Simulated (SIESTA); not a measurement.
**BaTiO$_{3}$: 7 runs along one coordinate**

System: BaTiO$_{3}$ (P4mm, 5 atoms in the cell).
Method: Kohn-Sham DFT of a periodic cell, LDA-PZ, PseudoDojo 0.4 standard NC, numerical atomic orbitals, no spin polarisation (SIESTA 5.4.2).

The 7 runs differ only in the geometry, by an even scaling of the cell at fixed fractional positions. The structure derives from an entry of the Crystallography Open Database.

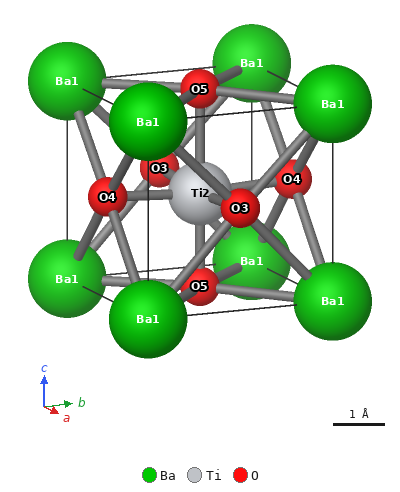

Figure 1. The structure of run 4 (ball-and-stick view of the cell of the calculation, seen slightly off an axis; atoms are numbered from 1 in the order of the input).

### Input of run 4
```
SystemName                      BaTiO3
SystemLabel                     BaTiO3
NumberOfSpecies                 3
NumberOfAtoms                   5
%block ChemicalSpeciesLabel
  1  56 Ba
  2  22 Ti
  3   8 O
%endblock ChemicalSpeciesLabel

LatticeConstant                 1.0 Ang
%block LatticeVectors
     3.9998000000     0.0000000000     0.0000000000
     0.0000000000     3.9998000000     0.0000000000
     0.0000000000     0.0000000000     4.0180000000
%endblock LatticeVectors
AtomicCoordinatesFormat         Fractional
%block AtomicCoordinatesAndAtomicSpecies
     0.0000000000     0.0000000000     0.0000000000  1  Ba
     0.5000000000     0.5000000000     0.4900000000  2  Ti
     0.0000000000     0.5000000000     0.5170000000  3  O
     0.5000000000     0.0000000000     0.5170000000  3  O
     0.5000000000     0.5000000000     0.0190000000  3  O
%endblock AtomicCoordinatesAndAtomicSpecies

%block kgrid.MonkhorstPack
    7   0   0  0.0
    0   7   0  0.0
    0   0   7  0.0
%endblock kgrid.MonkhorstPack
XC.Functional                   LDA
XC.Authors                      PZ
PAO.BasisSize                   DZP
PAO.EnergyShift                 0.002 Ry
Mesh.Cutoff                     800 Ry
OccupationFunction              FD
ElectronicTemperature           0.05 eV
MaxSCFIterations                120
SCF.MustConverge                false
SCF.Mixer.Method                Pulay
SCF.Mixer.Weight                0.25
SCF.Mixer.History               8
SCF.DM.Tolerance                5.0e-05
SCF.H.Tolerance                 1.0e-03 eV
WriteForces                     true
Charge.Mulliken                 end
%block PAO.Basis
  Ba 4
  n=5 0 1
    4.548
  n=6 0 2
    9.500 0.000
  n=5 1 1
    5.447
  n=6 1 1
    9.500
%endblock PAO.Basis
```

Command:
```bash
siesta BaTiO3.fdf > BaTiO3.out 2>&1
```

Run 6 differs from it as follows:
```diff
-     3.9998000000     0.0000000000     0.0000000000
-     0.0000000000     3.9998000000     0.0000000000
-     0.0000000000     0.0000000000     4.0180000000
+     4.0524349834     0.0000000000     0.0000000000
+     0.0000000000     4.0524349834     0.0000000000
+     0.0000000000     0.0000000000     4.0708744845
```

### Results, with one run withheld

| run | volume per atom (Å³) | free energy per atom, from the lowest run given (meV) | pressure (GPa) | gap on the mesh (eV) |
| --- | --- | --- | --- | --- |
| 1 | 12.085 | 8.85 | 7.03 | 1.92 |
| 2 | 12.342 | 1.12 | 2.65 | 1.87 |
| 3 | 12.599 | 0.00 | −1.22 | 1.83 |
| 4 | 12.856 | 4.75 | −4.69 | 1.79 |
| 5 | 13.113 | 14.77 | −7.78 | 1.74 |
| 6 | 13.371 | ? | ? | ? |
| 7 | 13.628 | 48.37 | −12.98 | 1.66 |

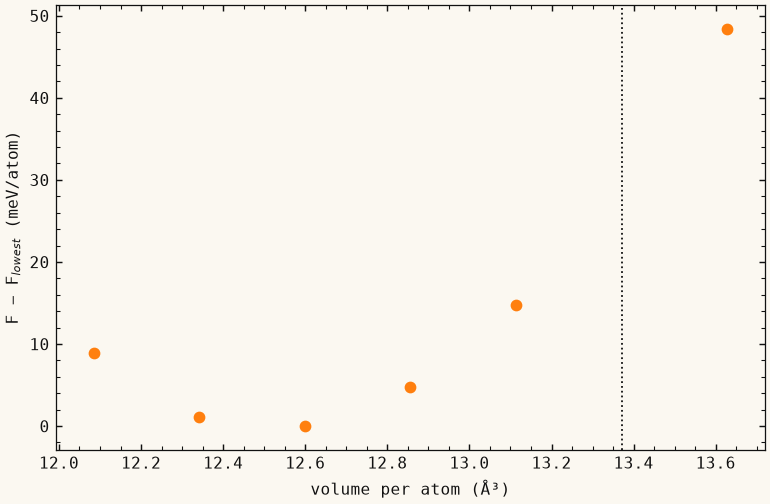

Figure 2. Free energy per atom of the runs given; the dotted line marks run 6.

What should run 6 give?

A cubic polynomial in V^(−2/3) (the Birch–Murnaghan form), fitted to the 6 runs given, misses them by at most 0.01 meV per atom. With x = V^(−2/3) − 0.18319 Å⁻², it reads F = 2.207 − 2177.4 x + 4.6762e+05 x² + 7.9896e+05 x³ (meV per atom). At run 6 it gives 29.51 meV per atom, and the run itself gives 29.48. The slope of the fit gives a pressure −dF/dV of −10.51 GPa there, and the run prints −10.55 GPa. The fit has its minimum at 12.516 Å³ per atom, where V d²F/dV² gives 185 GPa. Cell shape and fractional positions are held, so this is the stiffness under even scaling; the relaxed bulk modulus wasn't computed. The gap on the mesh goes, without turning, from 1.92 eV in run 1 to 1.66 eV in run 7; run 6 has 1.70 eV. These are gaps of this functional on this mesh, which can miss the band edges; they aren't the measured gap.

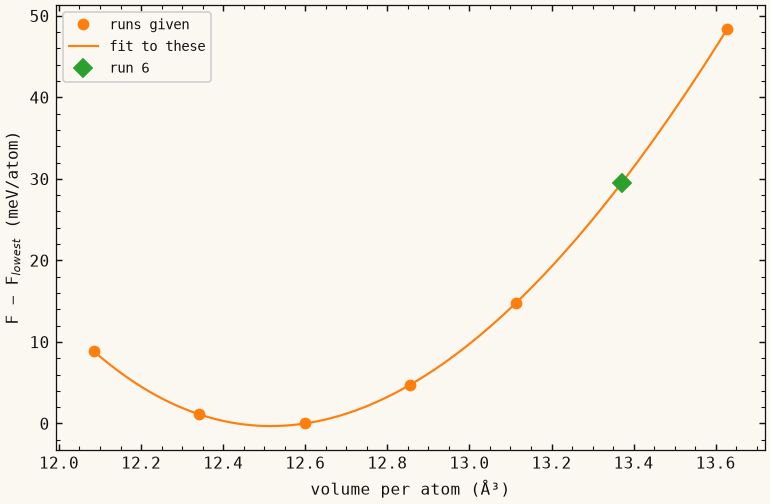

Figure 3. The fit and the withheld run.

### Some lines of the output (run 6)
```
[...]
outcell: Cell volume (Ang**3)        :     66.8528
stepf: Fermi-Dirac step function
siesta: Etot    =     -3720.532580
siesta: FreeEng =     -3720.532580
        iscf     Eharris(eV)        E_KS(eV)     FreeEng(eV)     dDmax    Ef(eV) dHmax(eV)
siesta: E_KS(eV) =            -3736.2916
siesta: E_KS - E_eggbox =     -3736.2916
siesta: Etot    =     -3736.291590
siesta: FreeEng =     -3736.291590
siesta:         Fermi =      -8.051490
siesta: Cell volume =         66.852834 Ang**3
    Orbital volume contribution        =           4.440691 eV
```

Notes on the run: xc_check: WARNING: Pseudopotential generated with LDA PW92 functional. With a small basis of atomic orbitals these values can differ much from converged plane-wave results.

Run times: 7 timed runs behind this (LDA-PZ single point; inputs of 5 atoms) took 98 s to 2.1 min of wall time each (median 1.9 min), on one thread of Arm Neoverse V1. The hosts were shared with other jobs, which can slow a run.
